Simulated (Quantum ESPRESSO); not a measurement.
# Band-structure run, with input and output: ErBi (part 1 of 3)

ErBi (Fm-3m, 2 atoms in the cell), computed with Kohn-Sham DFT of a periodic cell, rev-vdW-DF2, SSSP 1.3 efficiency PBE, spin-polarised (Quantum ESPRESSO 7.5).

The structure derives from an entry of the Crystallography Open Database.

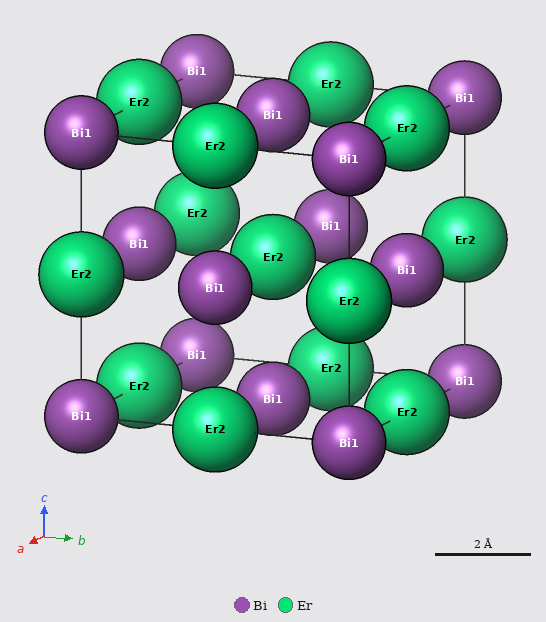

The structure (spheres-only view of the cell 4 times as large as that of the calculation, set on its symmetry axes, seen slightly off an axis; atoms are numbered from 1 in the order of the input).

Input:
```
&CONTROL
  calculation = 'scf'
  prefix = 'pwscf'
  outdir = './tmp'
  pseudo_dir = './pseudo'
  tprnfor = .true.
  tstress = .true.
  disk_io = 'low'
/
&SYSTEM
  ibrav = 0
  A = 4.37416255
  nat = 2
  ntyp = 2
  ecutwfc = 55
  ecutrho = 440
  nbnd = 30
  input_dft = 'vdw-df2-b86r'
  occupations = 'smearing'
  smearing = 'fd'
  degauss = 0.00367493
  nspin = 2
  starting_magnetization(1) = 0
  starting_magnetization(2) = 0.1364
/
&ELECTRONS
  conv_thr = 4d-10
  electron_maxstep = 120
  mixing_beta = 0.3
/
ATOMIC_SPECIES
Bi   208.9804 Bi_pbe_v1.uspp.F.UPF
Er   167.2590 Er.paw.z_22.atompaw.wentzcovitch.v1.2.upf
CELL_PARAMETERS alat
   0.0000000000    0.7071067809    0.7071067809
   0.7071067809    0.0000000000    0.7071067809
   0.7071067809    0.7071067809    0.0000000000
ATOMIC_POSITIONS alat
Bi     0.0000000000    0.0000000000    0.0000000000
Er     0.7071067809    0.7071067809    0.7071067809
K_POINTS automatic
8 8 8 0 0 0
```

File bands.in:
```
&CONTROL
  calculation = 'bands'
  prefix = 'pwscf'
  outdir = './tmp'
  pseudo_dir = './pseudo'
  disk_io = 'low'
  verbosity = 'high'
/
&SYSTEM
  ibrav = 0
  A = 4.37416255
  nat = 2
  ntyp = 2
  ecutwfc = 55
  ecutrho = 440
  nbnd = 30
  input_dft = 'vdw-df2-b86r'
  occupations = 'smearing'
  smearing = 'fd'
  degauss = 0.00367493
  nspin = 2
  starting_magnetization(1) = 0
  starting_magnetization(2) = 0.1364
/
&ELECTRONS
  conv_thr = 1d-08
  electron_maxstep = 120
  mixing_beta = 0.3
  diago_full_acc = .true.
/
ATOMIC_SPECIES
Bi   208.9804 Bi_pbe_v1.uspp.F.UPF
Er   167.2590 Er.paw.z_22.atompaw.wentzcovitch.v1.2.upf
CELL_PARAMETERS alat
   0.0000000000    0.7071067809    0.7071067809
   0.7071067809    0.0000000000    0.7071067809
   0.7071067809    0.7071067809    0.0000000000
ATOMIC_POSITIONS alat
Bi     0.0000000000    0.0000000000    0.0000000000
Er     0.7071067809    0.7071067809    0.7071067809
K_POINTS crystal
60
 0.0000000000  0.0000000000  0.0000000000 1
 0.0625000000  0.0000000000  0.0625000000 1
 0.1250000000  0.0000000000  0.1250000000 1
 0.1875000000  0.0000000000  0.1875000000 1
 0.2500000000  0.0000000000  0.2500000000 1
 0.3125000000  0.0000000000  0.3125000000 1
 0.3750000000  0.0000000000  0.3750000000 1
 0.4375000000  0.0000000000  0.4375000000 1
 0.5000000000  0.0000000000  0.5000000000 1
 0.5000000000  0.0625000000  0.5625000000 1
 0.5000000000  0.1250000000  0.6250000000 1
 0.5000000000  0.1875000000  0.6875000000 1
 0.5000000000  0.2500000000  0.7500000000 1
 0.4375000000  0.3125000000  0.7500000000 1
 0.3750000000  0.3750000000  0.7500000000 1
 0.3375000000  0.3375000000  0.6750000000 1
 0.3000000000  0.3000000000  0.6000000000 1
 0.2625000000  0.2625000000  0.5250000000 1
 0.2250000000  0.2250000000  0.4500000000 1
 0.1875000000  0.1875000000  0.3750000000 1
 0.1500000000  0.1500000000  0.3000000000 1
 0.1125000000  0.1125000000  0.2250000000 1
 0.0750000000  0.0750000000  0.1500000000 1
 0.0375000000  0.0375000000  0.0750000000 1
 0.0000000000  0.0000000000  0.0000000000 1
 0.0625000000  0.0625000000  0.0625000000 1
 0.1250000000  0.1250000000  0.1250000000 1
 0.1875000000  0.1875000000  0.1875000000 1
 0.2500000000  0.2500000000  0.2500000000 1
 0.3125000000  0.3125000000  0.3125000000 1
 0.3750000000  0.3750000000  0.3750000000 1
 0.4375000000  0.4375000000  0.4375000000 1
 0.5000000000  0.5000000000  0.5000000000 1
 0.5250000000  0.4500000000  0.5250000000 1
 0.5500000000  0.4000000000  0.5500000000 1
 0.5750000000  0.3500000000  0.5750000000 1
 0.6000000000  0.3000000000  0.6000000000 1
 0.6250000000  0.2500000000  0.6250000000 1
 0.5833333333  0.2500000000  0.6666666667 1
 0.5416666667  0.2500000000  0.7083333333 1
 0.5000000000  0.2500000000  0.7500000000 1
 0.5000000000  0.2857142857  0.7142857143 1
 0.5000000000  0.3214285714  0.6785714286 1
 0.5000000000  0.3571428571  0.6428571429 1
 0.5000000000  0.3928571429  0.6071428571 1
 0.5000000000  0.4285714286  0.5714285714 1
 0.5000000000  0.4642857143  0.5357142857 1
 0.5000000000  0.5000000000  0.5000000000 1
 0.4821428571  0.4821428571  0.5357142857 1
 0.4642857143  0.4642857143  0.5714285714 1
 0.4464285714  0.4464285714  0.6071428571 1
 0.4285714286  0.4285714286  0.6428571429 1
 0.4107142857  0.4107142857  0.6785714286 1
 0.3928571429  0.3928571429  0.7142857143 1
 0.3750000000  0.3750000000  0.7500000000 1
 0.6250000000  0.2500000000  0.6250000000 1
 0.5937500000  0.1875000000  0.5937500000 1
 0.5625000000  0.1250000000  0.5625000000 1
 0.5312500000  0.0625000000  0.5312500000 1
 0.5000000000  0.0000000000  0.5000000000 1
```

Run on 1 thread of Arm Neoverse V1, 24 GiB of memory available, shared host.

Command:
```bash
OMP_NUM_THREADS=1 pw.x -in pw.in > pw.out
OMP_NUM_THREADS=1 pw.x -in bands.in > bands.out
```

Output:
```
This program is part of the open-source Quantum ESPRESSO suite
     for quantum simulation of materials; please cite
         "P. Giannozzi et al., J. Phys.:Condens. Matter 21 395502 (2009);
         "P. Giannozzi et al., J. Phys.:Condens. Matter 29 465901 (2017);
         "P. Giannozzi et al., J. Chem. Phys. 152 154105 (2020);
          URL
     in publications or presentations arising from this work. More details at

     file Er.paw.z_22.atompaw.wentzcovitch.v1.2.upf: wavefunction(s)  6S 0P 5D 0D 4F 0F renormalized

     IMPORTANT: XC functional enforced from input :
     Exchange-correlation= VDW-DF2-B86R
                           (   1   4  26   0   2   0   0)
     Any further DFT definition will be discarded
     Please, verify this is what you really want

     Message from routine setup:
     using ibrav=0 with symmetry is DISCOURAGED, use correct ibrav instead

     G-vector sticks info
     --------------------
     sticks:   dense  smooth     PW     G-vecs:    dense   smooth      PW
     Sum        2077    1039    313                62247    22123    3647

     Using Slab Decomposition

     bravais-lattice index     =            0
     lattice parameter (alat)  =       8.2660  a.u.
     unit-cell volume          =     399.3616 (a.u.)^3
     number of atoms/cell      =            2
     number of atomic types    =            2
     number of electrons       =        37.00
     number of Kohn-Sham states=           30
     kinetic-energy cutoff     =      55.0000  Ry
     charge density cutoff     =     440.0000  Ry
     scf convergence threshold =      4.0E-10
     mixing beta               =       0.3000
     number of iterations used =            8  plain     mixing
     Exchange-correlation= VDW-DF2-B86R
                           (   1   4  26   0   2   0   0)

     celldm(1)=   8.265969  celldm(2)=   0.000000  celldm(3)=   0.000000
     celldm(4)=   0.000000  celldm(5)=   0.000000  celldm(6)=   0.000000

     crystal axes: (cart. coord. in units of alat)
               a(1) = (   0.000000   0.707107   0.707107 )
               a(2) = (   0.707107   0.000000   0.707107 )
               a(3) = (   0.707107   0.707107   0.000000 )

     reciprocal axes: (cart. coord. in units 2 pi/alat)
               b(1) = ( -0.707107  0.707107  0.707107 )
               b(2) = (  0.707107 -0.707107  0.707107 )
               b(3) = (  0.707107  0.707107 -0.707107 )

     PseudoPot. # 1 for Bi read from file:
     Bi_pbe_v1.uspp.F.UPF
     Pseudo is Ultrasoft + core correction, Zval = 15.0
     Generated by new atomic code, or converted to UPF format
     Using radial grid of  899 points,  6 beta functions with:
                l(1) =   0
                l(2) =   0
                l(3) =   1
                l(4) =   1
                l(5) =   2
                l(6) =   2
     Q(r) pseudized with  6 coefficients,  rinner =    1.000   1.000   1.000
                                                       1.000   1.000

     PseudoPot. # 2 for Er read from file:
     Er.paw.z_22.atompaw.wentzcovitch.v1.2.upf
     Pseudo is Projector augmented-wave + core cor, Zval = 22.0
     Generated using ATOMPAW code
     Shape of augmentation charge: BESSEL
     Using radial grid of 1114 points,  8 beta functions with:
                l(1) =   0
                l(2) =   0
                l(3) =   1
                l(4) =   1
                l(5) =   2
                l(6) =   2
                l(7) =   3
                l(8) =   3
     Q(r) pseudized with 0 coefficients

     atomic species   valence    mass     pseudopotential
     Bi               15.00   208.98040     Bi( 1.00)
     Er               22.00   167.25900     Er( 1.00)

     Starting magnetic structure
     atomic species   magnetization
     Bi              0.000
     Er              0.136

     48 Sym. Ops., with inversion, found

   Cartesian axes

     site n.     atom                  positions (alat units)
         1        Bi     tau(   1) = (   0.0000000   0.0000000   0.0000000  )
         2        Er     tau(   2) = (   0.7071068   0.7071068   0.7071068  )

     number of k points=    29  Fermi-Dirac smearing, width (Ry)=  0.0037
                       cart. coord. in units 2pi/alat
        k(    1) = (   0.0000000   0.0000000   0.0000000), wk =   0.0019531
        k(    2) = (   0.0883883   0.0883883  -0.0883883), wk =   0.0156250
        k(    3) = (   0.1767767   0.1767767  -0.1767767), wk =   0.0156250
        k(    4) = (   0.2651650   0.2651650  -0.2651650), wk =   0.0156250
        k(    5) = (  -0.3535534  -0.3535534   0.3535534), wk =   0.0078125
        k(    6) = (   0.1767767   0.0000000   0.0000000), wk =   0.0117188
        k(    7) = (   0.2651650   0.0883883  -0.0883883), wk =   0.0468750
        k(    8) = (   0.3535534   0.1767767  -0.1767767), wk =   0.0468750
        k(    9) = (  -0.2651650  -0.4419417   0.4419417), wk =   0.0468750
        k(   10) = (  -0.1767767  -0.3535534   0.3535534), wk =   0.0468750
        k(   11) = (  -0.0883883  -0.2651650   0.2651650), wk =   0.0468750
        k(   12) = (   0.0000000  -0.1767767   0.1767767), wk =   0.0234375
        k(   13) = (   0.3535534   0.0000000   0.0000000), wk =   0.0117188
        k(   14) = (   0.4419417   0.0883883  -0.0883883), wk =   0.0468750
        k(   15) = (  -0.1767767  -0.5303301   0.5303301), wk =   0.0468750
        k(   16) = (  -0.0883883  -0.4419417   0.4419417), wk =   0.0468750
        k(   17) = (   0.0000000  -0.3535534   0.3535534), wk =   0.0234375
        k(   18) = (   0.5303301   0.0000000  -0.0000000), wk =   0.0117188
        k(   19) = (  -0.0883883  -0.6187184   0.6187184), wk =   0.0468750
        k(   20) = (  -0.0000000  -0.5303301   0.5303301), wk =   0.0234375
        k(   21) = (  -0.7071068   0.0000000   0.0000000), wk =   0.0058594
        k(   22) = (   0.3535534   0.1767767  -0.0000000), wk =   0.0468750
        k(   23) = (  -0.2651650  -0.4419417   0.6187184), wk =   0.0937500
        k(   24) = (  -0.1767767  -0.3535534   0.5303301), wk =   0.0468750
        k(   25) = (  -0.1767767  -0.5303301   0.7071068), wk =   0.0468750
        k(   26) = (  -0.0883883  -0.4419417   0.6187184), wk =   0.0937500
        k(   27) = (  -0.0000000  -0.3535534   0.5303301), wk =   0.0468750
        k(   28) = (  -0.7071068   0.1767767   0.0000000), wk =   0.0234375
        k(   29) = (  -0.7071068   0.3535534   0.0000000), wk =   0.0117188

     Dense  grid:    62247 G-vectors     FFT dimensions: (  60,  60,  60)

     Smooth grid:    22123 G-vectors     FFT dimensions: (  40,  40,  40)

     Check: negative core charge=   -0.000002
     Generating pointlists ...
     new r_m :   0.2917 (alat units)  2.4110 (a.u.) for type    1
     new r_m :   0.2917 (alat units)  2.4110 (a.u.) for type    2

     Initial potential from superposition of free atoms

     starting charge      35.9958, renormalised to      37.0000

     negative rho (up, down):  2.139E-02 2.145E-02

     %%%%%%%%%%%%%%%%%%%%%%%%%%%%%%%%%%%%%%%%%%%%%%%%%%%%%%%%%%%%%%%%%%%%%%%%
     %                                                                      %
     % You are using vdW-DF, which was implemented by the Thonhauser group. %
     % Please cite the following two papers that made this development      %
     % possible and the two reviews that describe the various versions:     %
     %                                                                      %
     %   T. Thonhauser et al., PRL 115, 136402 (2015).                      %
     %   T. Thonhauser et al., PRB 76, 125112 (2007).                       %
     %   K. Berland et al., Rep. Prog. Phys. 78, 066501 (2015).             %
     %   D.C. Langreth et al., J. Phys.: Condens. Matter 21, 084203 (2009). %
     %                                                                      %
     % If you are calculating stress with vdW-DF, please also cite:         %
     %                                                                      %
     %   R. Sabatini et al., J. Phys.: Condens. Matter 24, 424209 (2012).   %
     %   C.M. Frostenson et al., Electr. Struct. 4, 014001 (2022).          %
     %                                                                      %
     %%%%%%%%%%%%%%%%%%%%%%%%%%%%%%%%%%%%%%%%%%%%%%%%%%%%%%%%%%%%%%%%%%%%%%%%

     %%%%%%%%%%%%%%%%%%%%%%%%%%%%%%%%%%%%%%%%%%%%%%%%%%%%%%%%%%%%%%%%%%%%%%%%
     %                                                                      %
     %  vdW-DF NEWS:                                                        %
     %                                                                      %
     %  * vdW-DF3 is now available. DOI: 10.1021/acs.jctc.0c00471           %
     %    use with input_dft = 'vdW-DF3-opt1' or 'vdW-DF3-opt2'             %
     %                                                                      %
     %  * Unscreened and range-separated hybrid vdW-DF-cx functionals       %
     %    DOI: 10.1063/1.4986522 and 10.1088/1361-648X/ac2ad2               %
     %    use with input_dft = 'vdW-DF-cx0'    and 'vdW-DF-ahcx'            %
     %  * Unscreened and range-separated hybrid vdW-DF2-b86r functionals    %
     %    DOI: 10.1063/1.4986522 and DOI: 10.1103/PhysRevX.12.041003        %
     %    use with input_dft = 'vdW-DF2-br0' and 'vdW-DF2-ahbr'             %
     %                                                                      %
     %%%%%%%%%%%%%%%%%%%%%%%%%%%%%%%%%%%%%%%%%%%%%%%%%%%%%%%%%%%%%%%%%%%%%%%%

     Starting wfcs are   41 randomized atomic wfcs

     Self-consistent Calculation

     iteration #  1     ecut=    55.00 Ry     beta= 0.30
     Davidson diagonalization with overlap
     ethr =  1.00E-02,  avg # of iterations =  6.1

     negative rho (up, down):  2.186E-02 2.196E-02

     total energy              =   -1064.63274901 Ry
     estimated scf accuracy    <       5.24478302 Ry

     total magnetization       =     4.98 Bohr mag/cell
     absolute magnetization    =     5.03 Bohr mag/cell

     iteration #  2     ecut=    55.00 Ry     beta= 0.30
     Davidson diagonalization with overlap
     ethr =  1.00E-02,  avg # of iterations =  2.0

     negative rho (up, down):  2.158E-02 2.160E-02

     total energy              =   -1067.35415754 Ry
     estimated scf accuracy    <       9.35307083 Ry

     total magnetization       =     0.52 Bohr mag/cell
     absolute magnetization    =     0.52 Bohr mag/cell

     iteration #  3     ecut=    55.00 Ry     beta= 0.30
     Davidson diagonalization with overlap
     ethr =  1.00E-02,  avg # of iterations =  2.0

     negative rho (up, down):  2.146E-02 2.140E-02

     total energy              =   -1065.50951938 Ry
     estimated scf accuracy    <       4.28295921 Ry

     total magnetization       =     0.32 Bohr mag/cell
     absolute magnetization    =     0.33 Bohr mag/cell

     iteration #  4     ecut=    55.00 Ry     beta= 0.30
     Davidson diagonalization with overlap
     ethr =  1.00E-02,  avg # of iterations =  2.0
```

Run time: the rev-vdW-DF2 band structure behind this (2 atoms in its input) needed 25 min (wall time) on one thread of Arm Neoverse V1. The machine was shared with other jobs.
